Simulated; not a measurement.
# 1H-MoTe₂ monolayer: what Al Kα photoemission sees of the valence band

1H-MoTe₂ monolayer; a = 3.561 Å in the plane. A PBEsol calculation by the program (a plane-wave cutoff of 420 eV and 12 × 12 × 1 k-points). Each shell's density of states is weighted with its atomic cross section and its angular factor (linearly polarised light, analyser at 0°) and broadened (Gaussian of 0.45 eV, Lorentzian of 0.05 eV growing by 0.08 eV per eV of depth). Atoms further below the surface count less.

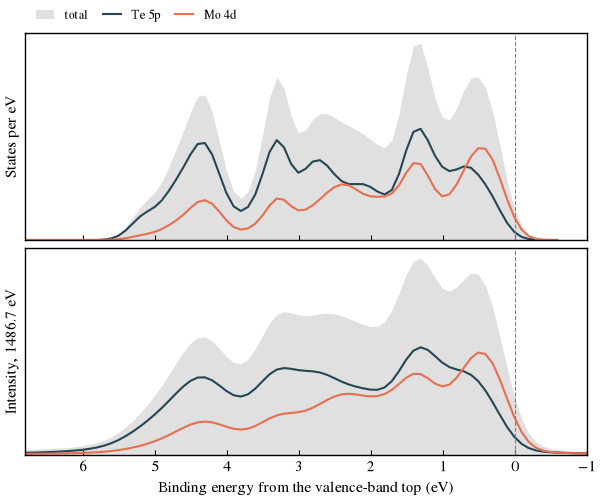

Of the intensity that the plotted states yield at 1486.7 eV no shell's share differs by more than 8 points from its share of the states, so the spectrum follows the density of states. In the plot the spectrum peaks at 0.6 eV (Mo 4d, 53 %), 1.3 eV (Te 5p, 55 %), 3.2 eV (Te 5p, 61 %) and 4.3 eV (Te 5p, 66 %). Another strong line lies outside the plot: Te 5s at 10.7 eV.

Kohn–Sham levels stand in for ionisation energies here, which is an approximation. Spin–orbit coupling is left out; with Te it would split and shift some states.

The run (SCF, states at listed k-points, fields at the nuclei and DOS, PBEsol, Te2Mo, 3 atoms, k-mesh 12×12×1, cutoff 420 eV) took 25 s on 2 threads of Intel Xeon Platinum 8375C at 2.90GHz (Ice Lake), shared host.
